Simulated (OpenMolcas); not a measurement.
# Rh³⁺ among point charges: CASSCF and CASPT2 levels and susceptibility

Aim: the splitting of the states of Rh³⁺ in the field of 4 point charges, its lowest levels with spin-orbit coupling and its magnetic susceptibility.

The numbers are computed with OpenMolcas 26.06 (state-averaged CASSCF and CASPT2, spin-orbit coupling by RASSI with atomic mean-field integrals), except any that are marked as measured or tabulated.

## Step 1: Starting point

* Species: Rh³⁺ (rhodium, Z = 45, 42 electrons)
* Basis: ANO-RCC-VDZP [6s5p3d1f], 43 functions
* Scalar Hamiltonian: DKH2, point nucleus
* Inactive shells: 1s 2s 2p 3s 3p 3d 4s 4p
* Active space: 6 electrons in 5 orbitals (4d)
* Some configurations of this space: 4d6
* Orbitals: optimised for each spin and parity, averaged over all roots

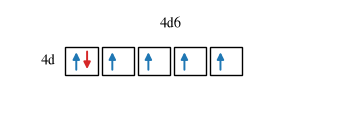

The shells outside the core, filled by Hund's rule for the drawing.

The ion sits among 4 point charges of -1.5 e arranged as a square (D4h), 1.98 Å from the ion.

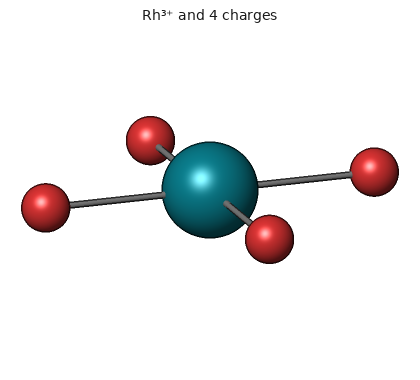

The ion and the point charges (red).

The work runs as a chain of OpenMolcas steps in one folder; each step below is one input file. Labels, J, g values, rates, χT and fits are worked out afterwards by a script from the matrices that RASSI stores. The input lists half of the charges; inversion (Group=XYZ) makes the rest.

## Step 2: Basis and integrals

File a.inp:

```
&GATEWAY
Coord
1

Rh 0.0 0.0 0.0
Basis=ANO-RCC-VDZP
Group=XYZ
NoMove
AngMom=0.0 0.0 0.0
AMFI
XField
2 Angstrom 0
1.980000 0.000000 0.000000 -1.500000
0.000000 1.980000 0.000000 -1.500000
&SEWARD
```

Output:

```text
Basis set label: RH.ANO-RCC...6S5P3D1F.

      Electronic valence basis set:
      ------------------
      Associated Effective Charge  45.000000 au
      Associated Actual Charge     45.000000 au
      Nuclear Model: Point charge

      Shell  nPrim  nBasis  Cartesian Spherical Contaminant
         s      21       6        X
         p      18       5        X
         d      13       3                 X
         f       6       1                 X
                  Relativistic Douglas-Kroll-Hess integrals:
                    - DKH order of Hamiltonian: 2
                    - DKH order of Properties : 0
                  Atomic mean-field integrals
```

## Step 3: CASSCF: quintets of even parity, 5 roots

File a.inp:

```
&RASSCF
FileOrb=start.orb
Symmetry=1
Spin=5
nActEl=6 0 0
Inactive=9 9
Ras2=5 0
CIRoot=5 5 1
SDav=5
CIMx=300
Iter=120 100
PrWF=0.3
OrbListing=Nothing
MaxOrb=0
>>> COPY $Project.JobIph JOB001
```

start.orb holds the contracted functions of the basis, ordered by shell, or the orbitals of the step before.

Output, cut to the lines that bear on the results:

```text
[...]
      Number of active orbitals                  5
[...]
      Spin quantum number                      2.0
[...]
      Active orbitals                            5   0
[...]
      Number of CSFs                             5
      Number of root(s) required                 5
[...]
      Convergence after  9 iterations
[...]
      Natural orbitals and occupation numbers for root  1
      sym 1:   1.000000   2.000000   1.000000   1.000000   1.000000
      Natural orbitals and occupation numbers for root  2
      sym 1:   1.000000   1.000000   1.000000   2.000000   1.000000
      Natural orbitals and occupation numbers for root  3
      sym 1:   1.000000   2.000000   1.000000   1.000000   1.000000
::    RASSCF root number  1 Total energy:  -4783.39589718
::    RASSCF root number  2 Total energy:  -4783.38030765
::    RASSCF root number  3 Total energy:  -4783.38030765
::    RASSCF root number  4 Total energy:  -4783.33582497
::    RASSCF root number  5 Total energy:  -4783.30384643
```

## Step 4: CASSCF: triplets of even parity, 45 roots

File a.inp:

```
&RASSCF
FileOrb=start.orb
Symmetry=1
Spin=3
nActEl=6 0 0
Inactive=9 9
Ras2=5 0
CIRoot=45 45 1
SDav=45
CIMx=300
Iter=120 100
PrWF=0.3
OrbListing=Nothing
MaxOrb=0
>>> COPY $Project.JobIph JOB002
```

Output, cut to the lines that bear on the results:

```text
[...]
      Number of active orbitals                  5
[...]
      Spin quantum number                      1.0
[...]
      Active orbitals                            5   0
[...]
      Number of CSFs                            45
      Number of root(s) required                45
[...]
      Convergence after  7 iterations
[...]
      Natural orbitals and occupation numbers for root  1
      sym 1:   0.121509   1.909237   1.056183   1.909237   1.003834
      Natural orbitals and occupation numbers for root  2
      sym 1:   0.152534   1.935303   1.006816   1.878488   1.026859
      Natural orbitals and occupation numbers for root  3
      sym 1:   0.152534   1.935303   1.006816   1.026859   1.878488
::    RASSCF root number  1 Total energy:  -4783.32588539
::    RASSCF root number  2 Total energy:  -4783.32377104
::    RASSCF root number  3 Total energy:  -4783.32377104
[...]
::    RASSCF root number 27 Total energy:  -4783.22428097
::    RASSCF root number 28 Total energy:  -4783.22428097
::    RASSCF root number 29 Total energy:  -4783.21877444
::    RASSCF root number 30 Total energy:  -4783.21328954
```

## Step 5: CASSCF: singlets of even parity, 50 roots

File a.inp:

```
&RASSCF
FileOrb=start.orb
Symmetry=1
Spin=1
nActEl=6 0 0
Inactive=9 9
Ras2=5 0
CIRoot=50 50 1
SDav=50
CIMx=300
Iter=120 100
PrWF=0.3
OrbListing=Nothing
MaxOrb=0
>>> COPY $Project.JobIph JOB003
```

Output, cut to the lines that bear on the results:

```text
[...]
      Number of active orbitals                  5
[...]
      Spin quantum number                      0.0
[...]
      Active orbitals                            5   0
[...]
      Number of CSFs                            50
      Number of root(s) required                50
[...]
      Convergence after  7 iterations
[...]
      Natural orbitals and occupation numbers for root  1
      sym 1:   0.329599   1.021190   1.687856   1.940164   1.021190
      Natural orbitals and occupation numbers for root  2
      sym 1:   0.323004   1.142991   1.549394   1.841620   1.142991
      Natural orbitals and occupation numbers for root  3
      sym 1:   0.208551   1.237297   1.670069   1.266705   1.617378
::    RASSCF root number  1 Total energy:  -4783.27649200
::    RASSCF root number  2 Total energy:  -4783.27583429
::    RASSCF root number  3 Total energy:  -4783.27029980
[...]
::    RASSCF root number 27 Total energy:  -4783.19612471
::    RASSCF root number 28 Total energy:  -4783.19117913
::    RASSCF root number 29 Total energy:  -4783.19117913
::    RASSCF root number 30 Total energy:  -4783.16431445
```

## Step 6: State interaction with spin-orbit coupling

File a.inp:

```
&RASSI
NrOfJobIphs=3 5 45 50
1 2 3 4 5
1 2 3 4 5 6 7 8 9 10 11 12 13 14 15 16 17 18 19 20 21 22 23 24 25 26 27
28 29 30 31 32 33 34 35 36 37 38 39 40 41 42 43 44 45
1 2 3 4 5 6 7 8 9 10 11 12 13 14 15 16 17 18 19 20 21 22 23 24 25 26 27
28 29 30 31 32 33 34 35 36 37 38 39 40 41 42 43 44 45 46 47 48 49 50
IphNames
JOB001
JOB002
JOB003
EJob
SpinOrbit
DIPRint=1.0
SOCoupling=1000.0
Subsets=2
Property=9
'ANGMOM' 1 'ANGMOM' 2 'ANGMOM' 3 'MLTPL  1' 1 'MLTPL  1' 2 'MLTPL  1' 3
'AMFI' 1 'AMFI' 2 'AMFI' 3
SOProperty=3
'ANGMOM' 1 'ANGMOM' 2 'ANGMOM' 3
```

Output:

```text
SPIN-FREE ENERGIES:
  (Shifted by EMIN (a.u.) =      -4783.3958971792)

 SF State       Relative EMIN(au)   Rel lowest level(eV)    D:o, cm**(-1)      L_eff

     1             0.0000000000        0.0000000000              0.0000         2.0
     2             0.0155895272        0.4242126466           3421.5057         2.0
     3             0.0155895272        0.4242126466           3421.5057         2.0
     4             0.0600722110        1.6346481367          13184.3264         2.0
     6             0.0700117929        1.9051179383          15365.8124         3.8
     7             0.0721261414        1.9626522912          15829.8583         4.0
     8             0.0721261414        1.9626522912          15829.8583         4.0
     9             0.0761937585        2.0733377923          16722.5971         4.1
    10             0.0910080203        2.4764543918          19973.9517         4.4
    11             0.0910080203        2.4764543918          19973.9517         4.4
     5             0.0920507450        2.5048283753          20202.8033         2.0
    12             0.0939511758        2.5565417330          20619.8997         3.9
    13             0.0947539331        2.5783858726          20796.0845         4.7
    14             0.0986117398        2.6833621410          21642.7752         3.7
    15             0.0986117398        2.6833621410          21642.7752         3.7
    16             0.1076907496        2.9304145812          23635.3876         3.6
    17             0.1082765215        2.9463542472          23763.9496         3.8
    18             0.1122100528        3.0533910865          24627.2600         4.2
    19             0.1122100528        3.0533910865          24627.2600         4.2
    20             0.1139105304        3.0996634390          25000.4717         4.4
    21             0.1162991042        3.1646598444          25524.7030         3.2
    22             0.1162991042        3.1646598444          25524.7030         3.2
    23             0.1181252429        3.2143516097          25925.4941         3.6
    51             0.1194051831        3.2491805574          26206.4085         5.4
    52             0.1200628894        3.2670776568          26350.7584         5.1
    53             0.1255973776        3.4176787532          27565.4381         4.4
    54             0.1255973776        3.4176787532          27565.4381         4.4
    55             0.1268121253        3.4507337220          27832.0445         4.3
    56             0.1308819454        3.5614791696          28725.2667         4.5
    24             0.1331456660        3.6230781452          29222.0960         2.9
    25             0.1348258711        3.6687988549          29590.8584         2.4
    26             0.1348258711        3.6687988549          29590.8584         2.4
    57             0.1351638216        3.6779949569          29665.0299         5.3
    58             0.1351638216        3.6779949569          29665.0299         5.3
    59             0.1379869514        3.7548162308          30284.6353         5.4
    60             0.1435098281        3.9051013632          31496.7666         5.0
    27             0.1466834019        3.9914587038          32193.2855         3.4
    61             0.1505005702        4.0953291468          33031.0572         5.5
    62             0.1505005702        4.0953291468          33031.0572         5.5
    28             0.1510690228        4.1107975291          33155.8181         4.0
Eigenvalues of complex Hamiltonian:
   -----------------------------------
  (Shifted by EMIN (a.u.) =      -4783.3958971792)

 SO State       Relative EMIN(au)   Rel lowest level(eV)    D:o, cm**(-1)     J-value

     1            -0.0041712571        0.0000000000              0.0000         3.6
     2            -0.0037025382        0.0127544909            102.8719         3.4
     3            -0.0037025382        0.0127544909            102.8719         3.4
     4            -0.0022758511        0.0515766270            415.9936         2.8
     5            -0.0022556661        0.0521258869            420.4236         2.8
     6             0.0106367180        0.4029455306           3249.9749         2.3
     7             0.0106367180        0.4029455306           3249.9749         2.3
     8             0.0128270318        0.4625470049           3730.6932         2.3
     9             0.0129271679        0.4652718487           3752.6705         2.4
    10             0.0147540974        0.5149851309           4153.6352         2.6
    11             0.0147540974        0.5149851309           4153.6352         2.6
    12             0.0158683738        0.5453061366           4398.1906         2.7
    13             0.0175229152        0.5903285034           4761.3205         1.9
    14             0.0184560191        0.6157195536           4966.1131         1.8
    15             0.0184560191        0.6157195536           4966.1131         1.8
    16             0.0560867824        1.6397047881          13225.1110         1.7
    17             0.0563429086        1.6466743375          13281.3242         1.6
    18             0.0579818612        1.6912725091          13641.0327         2.2
    19             0.0579818612        1.6912725091          13641.0327         2.2
    20             0.0586584026        1.7096821399          13789.5164         2.2
    21             0.0612650359        1.7806122456          14361.6063         4.0
    22             0.0626380240        1.8179731536          14662.9423         3.9
    23             0.0626380240        1.8179731537          14662.9423         3.9
    24             0.0645642514        1.8703884715          15085.7004         3.6
    25             0.0697271647        2.0108784994          16218.8289         3.4
    26             0.0709606698        2.0444438825          16489.5520         3.3
    27             0.0722137569        2.0785421202          16764.5728         3.2
    28             0.0722137569        2.0785421204          16764.5728         3.2
    29             0.0778143307        2.2309414971          17993.7567         2.9
    30             0.0778143307        2.2309414973          17993.7567         2.9
    31             0.0780669053        2.2378144035          18049.1904         2.7
    32             0.0792674503        2.2704828952          18312.6796         2.6
    33             0.0828023235        2.3666716950          19088.4945         2.4
    34             0.0863189408        2.4623637272          19860.3028         2.2
    35             0.0869855165        2.4805021765          20006.5993         3.2
    36             0.0869855165        2.4805021767          20006.5993         3.2
    37             0.0871941050        2.4861781579          20052.3792         3.6
    38             0.0901802538        2.5674354079          20707.7631         3.1
    39             0.0905920489        2.5786409222          20798.1417         2.3
    40             0.0909100156        2.5872932365          20867.9273         2.3
    41             0.0909100156        2.5872932365          20867.9273         2.3
Weights of the five most important spin-orbit-free states for each spin-orbit state.

 SO State  Total energy (au)           Spin-free states, spin, and weights
 -------------------------------------------------------------------------------------------------------
    1        -0.004171       1 2.0  0.8786    2 2.0  0.0509    3 2.0  0.0509    9 1.0  0.0074   20 1.0  0.0023
    2        -0.003703       1 2.0  0.8855    3 2.0  0.0523    2 2.0  0.0449    9 1.0  0.0055   20 1.0  0.0016
    3        -0.003703       1 2.0  0.8855    2 2.0  0.0523    3 2.0  0.0449    9 1.0  0.0055   20 1.0  0.0016
    4        -0.002276       1 2.0  0.9152    2 2.0  0.0363    3 2.0  0.0363    8 1.0  0.0018    7 1.0  0.0018
    5        -0.002256       1 2.0  0.9173    3 2.0  0.0357    2 2.0  0.0357    8 1.0  0.0015    7 1.0  0.0015
    6         0.010637       3 2.0  0.4894    2 2.0  0.4894    6 1.0  0.0061   16 1.0  0.0042   17 1.0  0.0033
    7         0.010637       2 2.0  0.4894    3 2.0  0.4894    6 1.0  0.0061   16 1.0  0.0042   17 1.0  0.0033
    8         0.012827       2 2.0  0.4482    3 2.0  0.4482    1 2.0  0.0748    6 1.0  0.0085   17 1.0  0.0037
    9         0.012927       3 2.0  0.4509    2 2.0  0.4509    1 2.0  0.0727    4 2.0  0.0065   16 1.0  0.0046
   10         0.014754       3 2.0  0.8996    1 2.0  0.0535    2 2.0  0.0254   10 1.0  0.0031    8 1.0  0.0027
   11         0.014754       2 2.0  0.8996    1 2.0  0.0535    3 2.0  0.0254   11 1.0  0.0031    7 1.0  0.0027
   12         0.015868       3 2.0  0.4931    2 2.0  0.4931    4 2.0  0.0016    7 1.0  0.0015    8 1.0  0.0015
```

These steps: 22 s of run time, 1 thread, shared host.

States without spin-orbit coupling:

```tsv
state	degeneracy	E (cm-1)	free-ion L (%)
5A1	1	0	D (100)
5E	2	3422	D (100)
5B2	1	13184	D (100)
3B2	1	15366	G (40)
3E	2	15830	H (38)
3A2	1	16723	H (48)
3E	2	19974	H (66)
5B1	1	20203	D (100)
3B1	1	20620	G (44)
3A1	1	20796	H (74)
3E	2	21643	G (40)
3B1	1	23635	F (53)
3B2	1	23764	F (45)
3E	2	24627	H (58)
3A2	1	25000	H (68)
3E	2	25525	F (44)
3A1	1	25925	G (76)
1B1	1	26206	I (69)
1B2	1	26351	I (66)
1E	2	27565	G (59)
1A1	1	27832	G (72)
1B2	1	28725	I (45)
3A2	1	29222	P (63)
3E	2	29591	P (51)
```

With spin-orbit coupling:

| E (cm-1) | Degeneracy | Label | 2S+1 | g |
| --- | --- | --- | --- | --- |
| 0.0 | 1 | A1 | 5 |  |
| 102.9 | 2 | E | 5 | 0.00 0.00 3.90 |
| 416.0 | 1 | B1 | 5 |  |
| 420.4 | 1 | B2 | 5 |  |
| 3250 | 2 | E | 5 | 0.00 0.00 9.96 |
| 3731 | 1 | B1 | 5 |  |
| 3753 | 1 | B2 | 5 |  |
| 4154 | 2 | E | 5 | 0.00 0.00 2.28 |
| 4398 | 1 | A2 | 5 |  |
| 4761 | 1 | A1 | 5 |  |
| 4966 | 2 | E | 5 | 0.00 0.00 5.79 |
| 13225 | 1 | A1 | 5 |  |
| 13281 | 1 | A2 | 5 |  |
| 13641 | 2 | E | 5 | 0.00 0.00 4.51 |
| 13790 | 1 | B2 | 5 |  |
| 14362 | 1 | B1 | 3 |  |
| 14663 | 2 | E | 3 | 0.00 0.00 2.04 |
| 15086 | 1 | A1 | 3 |  |
| 16219 | 1 | A2 | 3 |  |
| 16490 | 1 | B2 | 3 |  |
| 16765 | 2 | E | 3 | 0.00 0.00 0.58 |
| 17994 | 2 | E | 3 | 0.00 0.00 0.24 |
| 18049 | 1 | B1 | 3 |  |
| 18313 | 1 | A1 | 3 |  |

The table of states holds 24 of 76 computed; the rest, higher up, is left out. Principal g values are given for doublets only; a zero marks a field direction without first-order Zeeman splitting.

Powder χT (cm³ K/mol): 0.12 at 2 K, 0.30 at 5 K, 0.61 at 10 K, 1.21 at 20 K, 2.68 at 50 K, 3.58 at 100 K, 3.87 at 150 K, 4.01 at 200 K, 4.08 at 250 K, 4.13 at 300 K.

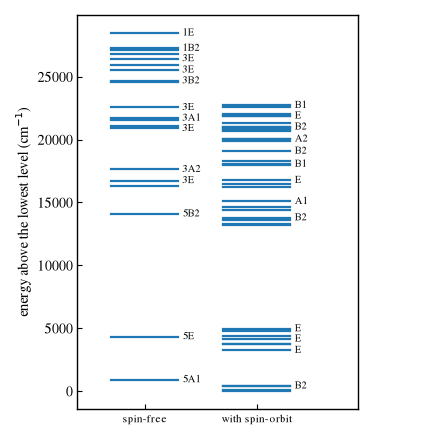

The states in the field without (left) and with (right) spin-orbit coupling.

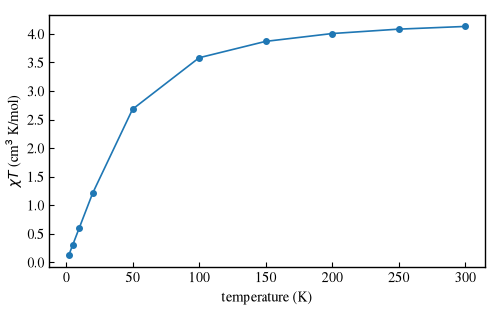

χT against temperature.

Orbitals of the lowest block (energies include the constant potential of the surroundings):

```tsv
shell	space	energy (hartree)	mean occupation	⟨r²⟩ (bohr²)
1s	inactive	-857.1808	2.000	0.00140
2s	inactive	-127.0776	2.000	0.0236
2p	inactive	-113.6853	6.000	0.0187
3s	inactive	-23.8028	2.000	0.173
3p	inactive	-19.2722	6.000	0.175
3d	inactive	-12.0075	10.000	0.163
4s	inactive	-3.4528	2.000	1.09
4p	inactive	-2.0582	6.000	1.31
4d	RAS2		6.000	2.31
```

## Step 7: CASPT2: IPEA 0.25, imaginary shift 0.1 (closed shells correlated: 4s 4p)

File a.inp:

```
>>> COPY JOB001 $Project.JobIph
&CASPT2
Multistate=5 1 2 3 4 5
NoMult
Frozen=8 6
IPEA=0.25
Imaginary=0.1
MaxIter=60
WThr=0.0 0.3 0.05
PrWF=0.5
NoMix
>>> COPY JOB002 $Project.JobIph
&CASPT2
Multistate=45 1 2 3 4 5 6 7 8 9 10 11 12 13 14 15 16 17 18 19 20 21 22
23 24 25 26 27 28 29 30 31 32 33 34 35 36 37 38 39 40 41 42 43 44 45
NoMult
Frozen=8 6
IPEA=0.25
Imaginary=0.1
MaxIter=60
WThr=0.0 0.3 0.05
PrWF=0.5
NoMix
>>> COPY JOB003 $Project.JobIph
&CASPT2
Multistate=50 1 2 3 4 5 6 7 8 9 10 11 12 13 14 15 16 17 18 19 20 21 22
23 24 25 26 27 28 29 30 31 32 33 34 35 36 37 38 39 40 41 42 43 44 45 46
47 48 49 50
NoMult
Frozen=8 6
IPEA=0.25
Imaginary=0.1
MaxIter=60
WThr=0.0 0.3 0.05
PrWF=0.5
NoMix
```

Output, cut to the lines that bear on the results:

```text
[...]
      Active orbitals                            5   0
[...]
      E2 (Variational):          -0.2808255268
      Total energy:           -4783.6767227060
[...]
::    CASPT2 Root  1     Total energy:  -4783.67672271
::    CASPT2 Root  2     Total energy:  -4783.65928533
[...]
::    CASPT2 Root 27     Total energy:  -4783.49185444
::    CASPT2 Root 28     Total energy:  -4783.48358587
::    CASPT2 Root 29     Total energy:  -4783.48358586
::    CASPT2 Root 30     Total energy:  -4783.46424263
```

This run: 5.3 s of run time, 1 thread, shared host.

SS-CASPT2: lowest energy less the reference's lowest, -0.2808 hartree; reference weights 0.933 to 0.946.

Spin-free states, with their symmetry labels:

```tsv
state	degeneracy	E (cm-1)	free-ion L (%)
5A1	1	0	D (100)
5E	2	3827	D (100)
5B2	1	13859	D (100)
3B2	1	14239	G (40)
3E	2	14535	H (38)
3A2	1	15903	H (48)
3E	2	18751	H (66)
3A1	1	19730	H (74)
3E	2	19738	G (40)
3B1	1	19873	G (44)
5B1	1	21299	D (100)
3B1	1	21611	F (53)
3B2	1	21863	F (45)
3E	2	23483	H (58)
3E	2	23527	F (44)
3A1	1	23984	G (76)
3A2	1	23989	H (68)
1B2	1	24058	I (66)
1B1	1	24715	I (69)
1E	2	25202	G (59)
1A1	1	25438	G (72)
1B2	1	25951	I (45)
3E	2	27135	P (51)
3A2	1	27396	P (63)
```

With spin-orbit coupling:

```csv
E (cm-1),Degeneracy,Label,2S+1,g
0,1,A1,5,
100,2,E,5,0.00 0.00 3.91
410,1,B1,5,
420,1,B2,5,
3610,2,E,5,0.00 0.00 9.95
4040,1,B1,5,
4080,1,B2,5,
4490,2,E,5,0.00 0.00 2.21
4770,1,A2,5,
5080,1,A1,5,
5320,2,E,5,0.00 0.00 5.83
13150,1,B1,3,
13360,2,E,3,0.00 0.00 1.96
13430,1,A1,3,
13810,1,A2,5,
14230,1,A1,5,
14260,1,B2,5,
14330,2,E,5,0.00 0.00 4.48
14940,1,A2,3,
15250,1,B2,3,
15740,2,E,3,0.00 0.00 0.40
16770,1,B1,3,
16890,2,E,3,0.00 0.00 1.03
17280,1,A1,3,
```

Powder χT (cm³ K/mol): 0.12 at 2 K, 0.29 at 5 K, 0.59 at 10 K, 1.17 at 20 K, 2.60 at 50 K, 3.49 at 100 K, 3.78 at 150 K, 3.91 at 200 K, 3.99 at 250 K, 4.03 at 300 K.

## Step 8: The methods side by side

A. CASSCF
B. SS-CASPT2, IPEA 0.25, imaginary shift 0.1 (closed shells correlated: 4s 4p)

```tsv
method	ground state	first state of that spin (cm-1)	first gap with spin-orbit (cm-1)	χT at 300 K
A	5A1	5E 3422	102.9	4.13
B	5A1	5E 3827	103.7	4.03
```

## Step 9: Outcome

| quantity | value |
| --- | --- |
| method | SS-CASPT2, IPEA 0.25, imaginary shift 0.1 (closed shells correlated: 4s 4p) |
| spin-free ground state | 5A1, 1-fold in its orbital part |
| first state of the same spin within the active space | 5E at 3830 cm⁻¹ |
| lowest level | 1-fold A1 |
| next level | 103.7 cm⁻¹ |
| χT at 300 K | 4.03 cm³ K/mol |
| effective moment at 300 K | 5.68 μB |

Cost by method:

```tsv
method	time of its own steps	time with the reference
A. CASSCF	22 s	22 s
B. SS-CASPT2, IPEA 0.25, imaginary shift 0.1, +4s 4p	5.3 s	27 s
```

Times are of one thread on a shared host.

**Reading.** The spin-free ground state (5A1) comes to 100 % from free-ion D terms and keeps the highest spin of the shell. χT at 300 K is 4.03, against 3.01 cm³ K/mol for the spin alone, so orbital moment adds to it. An active space of the d shell alone favours high spin; real ions in strong fields can be low spin. The field of point charges can differ much from that of real complexes. With metal d orbitals alone active, the gaps between spin states are rough; where two lie within a few thousand cm-1, their order is open. This is an electrostatic model: the charges have no orbitals.

Timing: of two timed runs behind this, the shorter needed 5.3 s of wall time and the longer 22 s, on one thread (processor not recorded).
